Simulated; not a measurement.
## B_C-B_C in C (Fd-3m), charge 0

How does the lattice of C (Fd-3m) respond to B_C-B_C at charge 0, and which states lie at the filling edge? The model is a cell of 216 host atoms with 2 B put on sites of the host.

Method: plane-wave PAW DFT, LDA; relaxation and single points of a defect supercell.

### 1. Starting point

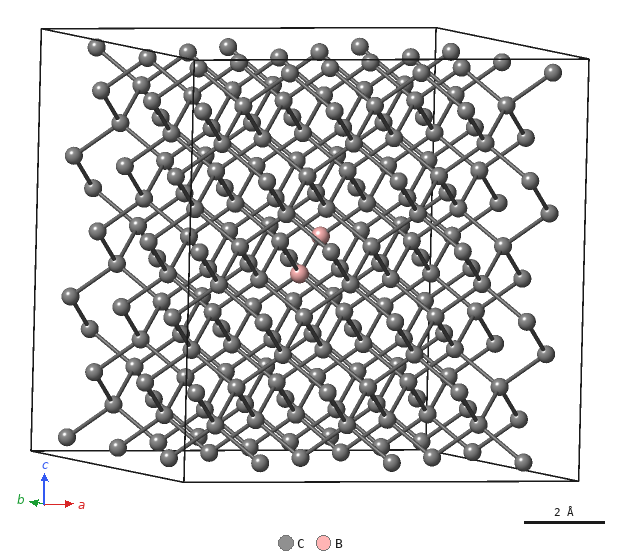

Start, viewed slightly off an axis; carbon grey, boron pink.

The cell holds 216 atoms: 214 C and 2 B. Cell: a = 10.595 Å, b = 10.595 Å, c = 10.595 Å, α = 90.0°, β = 90.0°, γ = 90.0°. It derives from C (space group Fd-3m). Nearest the centre at fractional (0.375, 0.375, 0.375): B105 at 0.76 Å, B109 at 0.76 Å, C16 at 1.92 Å, C107 at 1.92 Å, C106 at 1.92 Å, C31 at 1.92 Å, C78 at 1.92 Å, C108 at 1.92 Å.

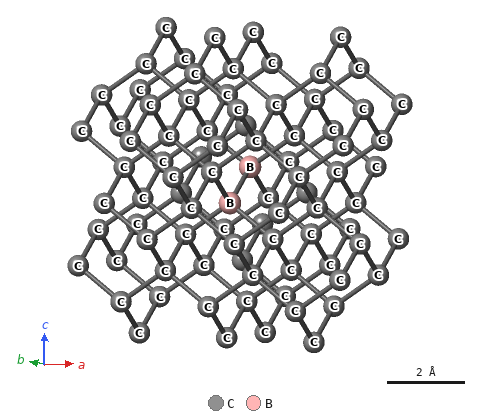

The atoms within 5 Å of the centre.

Known beforehand: the electronic dielectric constant, 5.87, and the static one, 5.87, from a response run on this crystal (DFPT, PBEsol) at that run's own cell.

The cell's shortest repeat is 10.6 Å.

Spin is on, and the cell's moment is fixed at 2 μB.

### 2. Geometry, LDA

Random displacements of about 0.05 Å break the site symmetry at the start, so that the relaxation can reach a distorted minimum if there is one. Forces are taken at the zone centre alone. The moment is locked at 2 μB to get this spin state; other moments, where tried, are runs of their own.

File q0_M2.relax_smeared/input.yaml:

```yaml
crystal:
  lattice:
    - [3.53172939, 0.0, 0.0]
    - [0.0, 3.53172939, 0.0]
    - [0.0, 0.0, 3.53172939]
  atoms:
    - { symbol: C, position: [0.0, 0.0, 0.0] }
    - { symbol: C, position: [0.0, 0.5, 0.5] }
    - { symbol: C, position: [0.5, 0.0, 0.5] }
    - { symbol: C, position: [0.5, 0.5, 0.0] }
    - { symbol: C, position: [0.25, 0.25, 0.25] }
    - { symbol: C, position: [0.25, 0.75, 0.75] }
    - { symbol: C, position: [0.75, 0.25, 0.75] }
    - { symbol: C, position: [0.75, 0.75, 0.25] }
  supercell: [3, 3, 3]
  defects:
    - { substitution: { at: 108, symbol: B } }
    - { substitution: { at: 104, symbol: B } }
basis:
  ecutwfc: 420
  xc_grid: 2
hamiltonian:
  xc: lda
kpoints:
  mp_grid: { grid: [1, 1, 1] }
magnetization:
  spin_polarized: true
  initial_magnetization: 2
  spin_locking: { lock_magnetization: hard }
scf:
  occupations: { method: fermi_dirac, width: 0.01 }
  max_iter: 80
output:
  forces: true
  charged_corrections:
    epsilon: 5.87
    static_epsilon: 5.87
    defect_position: [0.375, 0.375, 0.375]
relax:
  f_tol: 0.01
  max_steps: 80
  random_displacement: { amplitude: 0.05, seed: 8511 }
checkpoint:
  write: "../q0_M2.relax_smeared.run"
  compress: false
  write_wavefunctions: true
  write_every: 100000
```

Started as:

```console
> dft run input.yaml --threads 4 --pin off --max-ram 14131MiB --backend cpu --events-out ev --progress --plain --runs-dir out
```

Numbers of over 12 decimals in the logs are rounded to 6 here.

Output:

```text
[... repeated set-up lines and file paths are left out, and long positions are rounded to six places ...]
Engine: dft, aarch64-unknown-linux-gnu
Pseudopotentials: kind: paw
Pseudopotential: C, paw, valence charge 4, recommended cutoff 420 eV (normal), C.paw
Pseudopotential: B, paw, valence charge 3, recommended cutoff 420 eV (normal), B.paw
Functional definition: SPW92
  exchange = slater_x
  correlation = pw_c
Crystal: 216 atoms, lattice volume = 1189.395 Å³
Basis set: ecut = 420 eV, 23127 PW (Γ), exchange–correlation on 144×144×144 points (8 copies of the dense FFT grid, shifted against one another)
Bands: 648, of which v1, the nominal top of the filled ones, is band 431 counted from 1 (430 counted from 0)
Symmetry: 1 space group operations
k-points: 1
Non-local potential: C, projectors of the file, l = 0: 2, l = 1: 2, l = 2: 1
Non-local potential: B, projectors of the file, l = 0: 2, l = 1: 2, l = 2: 1
PAW form: soft (Blöchl's): semilocal exchange-correlation on the pseudo side does not see the compensation charge
PAW frozen core: C, regenerated for the run's functional, and the local potential with it (the file was generated under x = pbe(κ = 0.804, μ = 0.219515), c = pbe(β = 0.066725))
PAW frozen core: B, regenerated for the run's functional, and the local potential with it (the file was generated under x = pbe(κ = 0.804, μ = 0.219515), c = pbe(β = 0.066725))
PAW one-centre angular grid: C, 110 points (default); XC on 64 Gauss nodes
PAW one-centre angular grid: B, 110 points (default); XC on 64 Gauss nodes
Initial density: superposition of atomic densities (chi_scale 0.1, normalization cell, long waves kept (reshape's long-wave potential 0.24 eV rms))
Starting moments: Σ|m| = 2 μB on 216 of 216 sites
Initial wavefunctions: pseudopotential atomic-orbital guess
Functional: x = slater, c = lda
SCF iter   1: F=—  HF=-52361.636160 eV  |F-HF|=—  |Δ(HF+E_count)|=         —  Δρ=7.61e-2 (↑7.61e-2 ↓7.51e-2)  dr2=2.19e2  dr2_m=7.78e-3  M=2.000 μB ∫|m|=2.001 μB  β_m=0.30  ethr=3.10e-3  ⟨swp⟩=5.0  Hψ=5276  notcnv=0  defer=224
preconditioner: auto → Resta (q_TF=auto, 2.586 Å⁻¹)  ε∞=4.3  [insulator: Δε(μ)=0.045 eV  Ē_g=17.300 eV  σ=0.010 eV  W_gap=0.81  n_scr=364 (ndim 8)  ℏωp=31.6 eV  f_vac=0.000  D(μ)=17.34/eV (n_scr^D=80)  ε∞_Penn≈4.3]
spin=Collinear: Resta preconditioning applied to the charge; magnetization (m = ρ↑ − ρ↓) channel mixes plain (no charge-response kernel on spin).
SCF iter   2: F=—  HF=-52324.850921 eV  |F-HF|=—  |Δ(HF+E_count)|=    3.68e1  Δρ=5.48e-2 (↑5.48e-2 ↓5.41e-2)  dr2=1.12e2  dr2_m=4.14e-3  M=2.000 μB ∫|m|=2.004 μB  β_m=0.65  ethr=3.10e-3  ⟨swp⟩=2.0  Hψ=2032  notcnv=0  defer=420
SCF iter   3: F=—  HF=-52283.500715 eV  |F-HF|=—  |Δ(HF+E_count)|=    4.14e1  Δρ=9.10e-3 (↑4.27e-3 ↓9.10e-3)  dr2=3.78e0  dr2_m=1.60e-1  M=2.000 μB ∫|m|=2.040 μB  β_m=0.82  ethr=3.10e-3  ⟨swp⟩=4.0  Hψ=1782  notcnv=0  defer=420
SCF iter   4: F=—  HF=-52283.524792 eV  |F-HF|=—  |Δ(HF+E_count)|=   2.41e-2  Δρ=6.73e-3 (↑2.47e-3 ↓6.73e-3)  dr2=3.31e0  dr2_m=8.61e-2  M=2.000 μB ∫|m|=2.024 μB  β_m=0.66  ethr=4.39e-4  ⟨swp⟩=3.0  Hψ=2133  notcnv=0  defer=420
SCF iter   5: F=—  HF=-52283.100132 eV  |F-HF|=—  |Δ(HF+E_count)|=   4.25e-1  Δρ=2.31e-3 (↑9.56e-4 ↓2.31e-3)  dr2=3.38e-1  dr2_m=9.98e-3  M=2.000 μB ∫|m|=2.024 μB  β_m=0.83  ethr=3.84e-4  ⟨swp⟩=2.5  Hψ=1330  notcnv=0  defer=420
SCF iter   6: F=—  HF=-52283.055207 eV  |F-HF|=—  |Δ(HF+E_count)|=   4.49e-2  Δρ=6.24e-4 (↑2.62e-4 ↓6.24e-4)  dr2=2.93e-2  dr2_m=7.41e-4  M=2.000 μB ∫|m|=2.025 μB  β_m=0.78  ethr=3.92e-5  ⟨swp⟩=2.5  Hψ=1478  notcnv=0  defer=420
SCF iter   7: F=—  HF=-52283.051340 eV  |F-HF|=—  |Δ(HF+E_count)|=   3.87e-3  Δρ=1.27e-4 (↑3.72e-5 ↓1.27e-4)  dr2=7.82e-4  dr2_m=3.81e-5  M=2.000 μB ∫|m|=2.027 μB  β_m=0.80  ethr=3.40e-6  ⟨swp⟩=3.0  Hψ=1280  notcnv=0  defer=420
SCF iter   8: F=—  HF=-52283.053239 eV  |F-HF|=—  |Δ(HF+E_count)|=   1.90e-3  Δρ=3.04e-5 (↑1.73e-5 ↓3.04e-5)  dr2=2.77e-5  dr2_m=2.22e-6  M=2.000 μB ∫|m|=2.026 μB  β_m=0.84  ethr=9.07e-8  ⟨swp⟩=2.0  Hψ=1634  notcnv=0  defer=420
SCF iter   9: F=—  HF=-52283.053237 eV  |F-HF|=—  |Δ(HF+E_count)|=   2.08e-6  Δρ=7.48e-6 (↑3.87e-6 ↓7.48e-6)  dr2=1.80e-6  dr2_m=1.32e-7  M=2.000 μB ∫|m|=2.026 μB  β_m=0.81  ethr=2.90e-10  ⟨swp⟩=2.0  Hψ=3749  notcnv=0
SCF iter  10: F=-52283.053236 eV  HF=-52283.053236 eV  |F-HF|=3.29e-8  |Δ(HF+E_count)|=   2.29e-7  Δρ=1.26e-6 (↑1.16e-6 ↓1.26e-6)  dr2=4.83e-8  dr2_m=3.50e-9  M=2.000 μB ∫|m|=2.026 μB  ethr=2.09e-10  ⟨swp⟩=3.0  Hψ=2293  notcnv=0
SCF 1 converged in 10 iterations: F = -52283.053236 eV  dr2 = 4.83e-8
  greatest PAW one-centre occupation: 0.659 electrons in one spin orbital (limit 2), on the C atom at site 106 (counted from 0), in its partial waves of l = 0
relax step   1: F+E_penalty+E_count = -52283.05323632 eV  Δ(F+E_penalty+E_count) = +0.000e0 eV  max|allowed force component| = 3.639e0 eV/Å  Δτ_max = 0.0000 Å  (10 SCF iters, dr2 threshold 2.50e-6 eV, accepted)
[... the SCF cycles and remarks between the steps are left out from here to the last step ...]
relax step   2: F+E_penalty+E_count = -52293.14029778 eV  Δ(F+E_penalty+E_count) = -1.009e1 eV  max|allowed force component| = 1.713e0 eV/Å  Δτ_max = 0.0663 Å  (5 SCF iters, dr2 threshold 1.00e-4 eV, accepted)
relax step   3: F+E_penalty+E_count = -52295.42999902 eV  Δ(F+E_penalty+E_count) = -2.290e0 eV  max|allowed force component| = 3.906e-1 eV/Å  Δτ_max = 0.0583 Å  (5 SCF iters, dr2 threshold 1.00e-4 eV, accepted)
relax step   4: F+E_penalty+E_count = -52295.44722693 eV  Δ(F+E_penalty+E_count) = -1.723e-2 eV  max|allowed force component| = 1.324e-1 eV/Å  Δτ_max = 0.0103 Å  (5 SCF iters, dr2 threshold 9.53e-6 eV, accepted)
relax step   5: F+E_penalty+E_count = -52295.44874861 eV  Δ(F+E_penalty+E_count) = -1.522e-3 eV  max|allowed force component| = 3.390e-2 eV/Å  Δτ_max = 0.0039 Å  (4 SCF iters, dr2 threshold 1.10e-6 eV, accepted)
relax step   6: F+E_penalty+E_count = -52295.44886630 eV  Δ(F+E_penalty+E_count) = -1.177e-4 eV  max|allowed force component| = 6.460e-3 eV/Å  Δτ_max = 0.0012 Å  (5 SCF iters, accepted)
relax step   7: F+E_penalty+E_count = -52295.44887792 eV  Δ(F+E_penalty+E_count) = -1.162e-5 eV  max|allowed force component| = 6.609e-3 eV/Å  Δτ_max = 0.0002 Å  (4 SCF iters, accepted)
relax step   8: F+E_penalty+E_count = -52295.44889709 eV  Δ(F+E_penalty+E_count) = -1.917e-5 eV  max|allowed force component| = 1.045e-2 eV/Å  Δτ_max = 0.0003 Å  (4 SCF iters, accepted)
relax step   9: F+E_penalty+E_count = -52295.44894498 eV  Δ(F+E_penalty+E_count) = -4.789e-5 eV  max|allowed force component| = 1.868e-2 eV/Å  Δτ_max = 0.0010 Å  (5 SCF iters, dr2 threshold 1.09e-7 eV, accepted)
relax step  10: F+E_penalty+E_count = -52295.44898713 eV  Δ(F+E_penalty+E_count) = -4.215e-5 eV  max|allowed force component| = 1.751e-2 eV/Å  Δτ_max = 0.0011 Å  (5 SCF iters, dr2 threshold 3.49e-7 eV, accepted)
relax step  11: F+E_penalty+E_count = -52295.44905023 eV  Δ(F+E_penalty+E_count) = -6.310e-5 eV  max|allowed force component| = 1.058e-2 eV/Å  Δτ_max = 0.0010 Å  (5 SCF iters, dr2 threshold 2.70e-7 eV, accepted)
relax step  12: F+E_penalty+E_count = -52295.44904242 eV  Δ(F+E_penalty+E_count) = +7.816e-6 eV  max|allowed force component| = 8.378e-3 eV/Å  Δτ_max = 0.0014 Å  (6 SCF iters, accepted)
relax step  13: F+E_penalty+E_count = -52295.44909197 eV  Δ(F+E_penalty+E_count) = -4.956e-5 eV  max|allowed force component| = 4.056e-3 eV/Å  Δτ_max = 0.0002 Å  (4 SCF iters, accepted)
SCF iter   1: F=—  HF=-52295.447111 eV  |F-HF|=—  |Δ(HF+E_count)|=         —  Δρ=3.65e-5 (↑2.11e-5 ↓3.65e-5)  dr2=2.50e-5  dr2_m=1.79e-6  M=2.000 μB ∫|m|=2.037 μB  β_m=0.30  ethr=3.01e-8  ⟨swp⟩=4.0  Hψ=2726  notcnv=0  defer=420
SCF iter   2: F=—  HF=-52295.449094 eV  |F-HF|=—  |Δ(HF+E_count)|=   1.98e-3  Δρ=2.43e-5 (↑1.44e-5 ↓2.43e-5)  dr2=1.01e-5  dr2_m=7.83e-7  M=2.000 μB ∫|m|=2.037 μB  β_m=0.57  ethr=2.90e-9  ⟨swp⟩=1.5  Hψ=1544  notcnv=0  defer=420
SCF iter   3: F=—  HF=-52295.449090 eV  |F-HF|=—  |Δ(HF+E_count)|=   3.23e-6  Δρ=2.62e-6 (↑1.95e-6 ↓2.62e-6)  dr2=1.36e-7  dr2_m=7.75e-9  M=2.000 μB ∫|m|=2.037 μB  β_m=0.63  ethr=1.17e-9  ⟨swp⟩=2.0  Hψ=1521  notcnv=0  defer=420
SCF iter   4: F=-52295.449090 eV  HF=-52295.449090 eV  |F-HF|=4.31e-9  |Δ(HF+E_count)|=   3.51e-8  Δρ=5.11e-7 (↑5.11e-7 ↓4.54e-7)  dr2=8.49e-9  dr2_m=1.96e-10  M=2.000 μB ∫|m|=2.037 μB  ethr=1.16e-11  ⟨swp⟩=3.0  Hψ=2845  notcnv=0
SCF 14 converged in 4 iterations: F = -52295.449090 eV  dr2 = 8.49e-9
relax step  14: F+E_penalty+E_count = -52295.44909035 eV  Δ(F+E_penalty+E_count) = +1.623e-6 eV  max|allowed force component| = 3.312e-3 eV/Å  Δτ_max = 0.0002 Å  (4 SCF iters, accepted)
NSCF: frozen V_eff on 1 k-points
the band table was solved once a step of the walk had ended and its energy, with any forces and stress, was formed, with the checks that follow a solve (5307 applications of the Hamiltonian). They found nothing against the state; [...]
SCF converged after 4 iterations
Magnetization: 2.0000 μB (432.0000 up, 430.0000 down)
Absolute magnetization: 2.0360 μB (∫|ρ↑−ρ↓|, with the PAW one-centre terms)
Spin contamination: 0.0009 ħ² per cell (⟨S²⟩ above its minimum at these occupations)
Per-site moments (μB) at R_I (Å): [(0.00344759, 0.630278), (0.0040492, 0.630677), (0.00413587, 0.630449), [... 213 left out ...]
Free energy (F): -52295.449090 eV
Harris-Foulkes:  -52295.449090 eV  (|F-HF|=4.31e-9)
Internal energy: -52295.447715 eV  (E = F + TS)
E sigma→0 (E₀):  -52295.448403 eV
Entropy (-TS):   -0.001376 eV (-0.006 meV/atom)
Fermi energy:    13.970406 (↑ 15.960961, ↓ 13.729532) eV
--- Per-component energies (eV) ---
  E_band       = 3888.053947
  E_kinetic    = 20078.443339
  E_local      = -13199.415707  (includes V_loc(G=0)·N_el)
  E_nonlocal   = 5996.437266
  E_hartree    = 2844.614867
  E_xc         = -10470.332531
  E_vxc        = -13032.698650  (∫ρ·V_xc dr)
  E_paw        = -19804.196180  (= ΣΔE_a)
  E_vpaw       = -1643.944100  (= ΣTr[D̂ρ^β])
  E_aug_tail   = 0.001825  (compensation charges beyond the density's cutoff)
  E_ewald      = -37754.538418
  E_core_change = 13.537824  (= ΣΔE_core)
  E_smearing   = -0.001376  (= −TS)
  E_closure    = -0.000000  (closes the sum)
  Σ components = -52295.449090   (vs F -52295.449090, Δ=0.00e0)
--- Forces (eV/Å), atoms counted from 1 ---
  atom   1  C      0.00159010     0.00101269     0.00008089
  atom   2  C      0.00119221     0.00017494    -0.00085392
  [... 13 atoms left out ...]
  atom  16  C     -0.00222641     0.00217795    -0.00024045
  [... 14 atoms left out ...]
  atom  31  C     -0.00214995    -0.00117645     0.00136294
  [... 46 atoms left out ...]
  atom  78  C     -0.00163099     0.00191673     0.00040265
  [... 5 atoms left out ...]
  atom  84  C      0.00141817    -0.00099092    -0.00009553
  [... 3 atoms left out ...]
  atom  88  C     -0.00106601     0.00180880    -0.00021154
  [... 16 atoms left out ...]
  atom 105  B      0.00141387     0.00011772    -0.00149131
  atom 106  C      0.00228572    -0.00109659    -0.00089656
  atom 107  C      0.00297671     0.00078733    -0.00124362
  atom 108  C      0.00226205    -0.00241034     0.00109967
  atom 109  B     -0.00093251     0.00123431    -0.00004536
  [... 107 atoms left out ...]
  max |Σ_I F_I| component: 7.57e-6 eV/Å
--- Band table (eV) ---
  k-point 0 ↑: bands = ["-8.1714", "-7.1726", "-7.1693", "-7.1477", [... 640 left out ...] "24.3743", "24.3749", "24.3810", "24.3819"]
  k-point 0 ↓: bands = ["-8.1622", "-7.1644", "-7.1615", "-7.1379", [... 640 left out ...] "24.3841", "24.3870", "24.3911", "24.3933"]
--- Relaxed structure (14 steps of the walk, 14 accepted, 0 SCFs on fresh bases) ---
  F+E_penalty+E_count = -52295.44909035 eV   max|allowed force component| = 3.312e-3 eV/Å
  atoms:
    - { symbol: C, position: [0.000120, -0.000173, 8.699416214207384e-6] }
    - { symbol: C, position: [0.000195, 0.166537, 0.166717] }
    [... 13 atoms left out ...]
    - { symbol: C, position: [0.248312, 0.247182, 0.419996] }
    [... 14 atoms left out ...]
    - { symbol: C, position: [0.248315, 0.419819, 0.247364] }
    [... 46 atoms left out ...]
    - { symbol: C, position: [0.420462, 0.247249, 0.247431] }
    [... 5 atoms left out ...]
    - { symbol: C, position: [0.500853, 0.165739, 0.332938] }
    [... 3 atoms left out ...]
    - { symbol: C, position: [0.584287, 0.248564, 0.416849] }
    [... 16 atoms left out ...]
    - { symbol: B, position: [0.327890, 0.328207, 0.328393] }
    - { symbol: C, position: [0.329785, 0.502096, 0.502276] }
    - { symbol: C, position: [0.501932, 0.329529, 0.502341] }
    - { symbol: C, position: [0.501936, 0.502165, 0.329708] }
    - { symbol: B, position: [0.422356, 0.421137, 0.421315] }
    [... 107 atoms left out ...]
```

Wall time 9.4 min (4 threads of Arm Neoverse V1, shared host); peak memory 4.4 GiB; 36 min of CPU time.

Step by step:

```
step  energy less that of the first step (eV)  largest force component (eV/Å)
   1                                   0.0000                          3.6391
   2                                 -10.0871                          1.7130
   3                                 -12.3768                          0.3906
   4                                 -12.3940                          0.1324
   5                                 -12.3955                          0.0339
   6                                 -12.3956                          0.0065
   7                                 -12.3956                          0.0066
   8                                 -12.3957                          0.0105
   9                                 -12.3957                          0.0187
  10                                 -12.3958                          0.0175
  11                                 -12.3958                          0.0106
  12                                 -12.3958                          0.0084
  13                                 -12.3959                          0.0041
  14                                 -12.3959                          0.0033
```

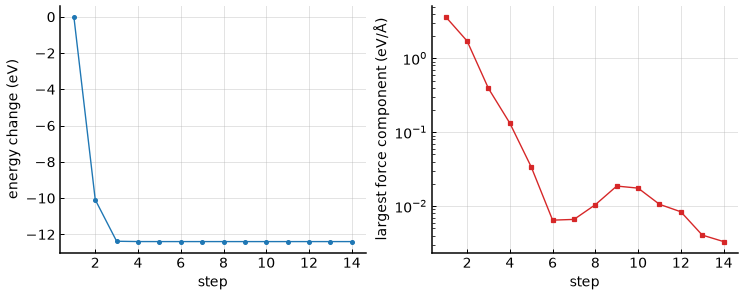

Energy and largest force along the relaxation.

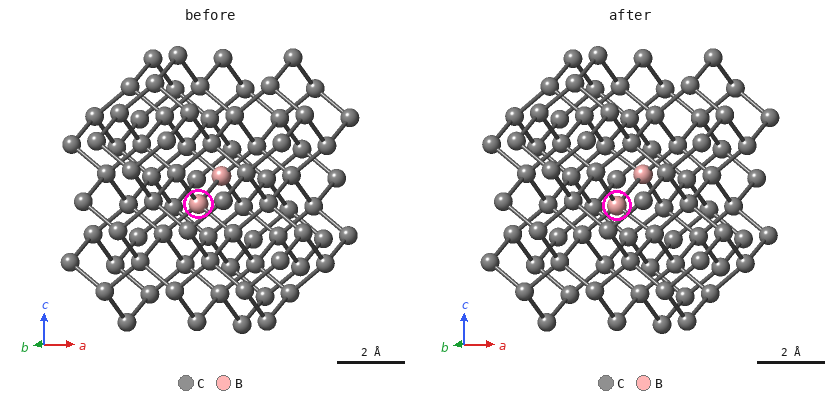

Before and after: the atoms that start within 5 Å of the centre. B105, which moves most, is ringed if it is among them.

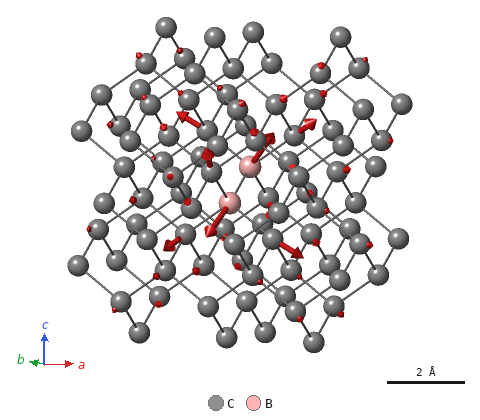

Displacements in the relaxation from the typed sites near the centre, exaggerated, the mean shift taken out; the longest in the cell stands for 0.09 Å.

The atoms that moved most (Å, from the sites as typed, ahead of the random displacement, the mean shift of all atoms taken out):

| atom | dx | dy | dz | length |
| --- | --- | --- | --- | --- |
| B105 | -0.059 | -0.051 | -0.051 | 0.093 |
| B109 | 0.059 | 0.051 | 0.051 | 0.093 |
| C106 | -0.039 | 0.026 | 0.026 | 0.053 |
| C78 | 0.039 | -0.026 | -0.026 | 0.053 |
| C16 | -0.019 | -0.026 | 0.037 | 0.049 |
| C108 | 0.019 | 0.026 | -0.037 | 0.049 |
| C31 | -0.019 | 0.037 | -0.026 | 0.049 |
| C107 | 0.019 | -0.037 | 0.026 | 0.049 |

The largest force component ends at 0.0033 eV/Å, within the tolerance of 0.01 eV/Å. The energy fell by 12.40 eV, counted from the randomly displaced start.

The atoms nearest to the centre after the run:

```
atom  distance (Å)
B109         0.855
B105         0.860
C108         1.963
 C31         1.964
C107         1.965
C106         1.965
 C16         1.965
 C78         1.973
```

[end of part 1 of 2]

[Logs are printed without paths, hosts, clocks, repeated set-up lines and the standing remarks that a program may print on its own settings, such as how far it seeks lower states.]

[Hosts, paths, dates, database ids (printed as entryN), source tags and the programs' standing remarks are cut or masked in the printed files.]

[A defect's name tells the site on which it was built; relaxed atoms can leave that site.]

[For some hosts the program warned that the k-mesh of the response run may be too coarse for force constants and the static dielectric constant; such warnings are not shown here.]
